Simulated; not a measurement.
# Counting the atoms in a cell of SiO₂

Stishovite (SiO₂) (space group P4₂/mnm, No. 136), a = 4.194 Å and c = 2.678 Å. Cell and atoms were relaxed with PBEsol.

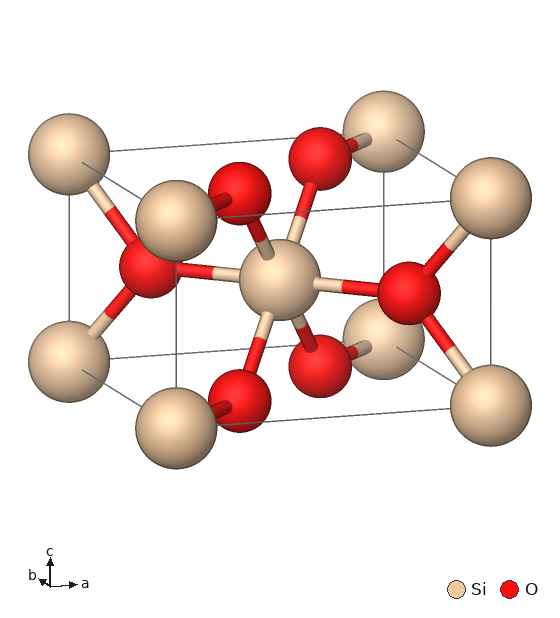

An atom on a face belongs half to this cell, one on an edge a quarter and one at a corner an eighth, since the neighbouring cells share it. That gives:

| element | place | drawn | share of each | atoms |
| --- | --- | --- | --- | --- |
| Si | at a corner | 8 | 1/8 | 1 |
| Si | inside | 1 | 1 | 1 |
| O | on a face | 4 | 1/2 | 2 |
| O | inside | 2 | 1 | 2 |

So the cell holds 2 Si and 4 O, which is two formula units of SiO₂.

Its volume is 47.12 Å³ and the atoms in it weigh 120.17 u, so the density is 120.17 × 1.6605 / 47.12 = 4.23 g/cm³.

Run time: 6 s on 4 threads of Arm Neoverse V1, shared host (cell relaxation, PBEsol, SiO2, 6 atoms, k-mesh 6×6×8, cutoff 420 eV).
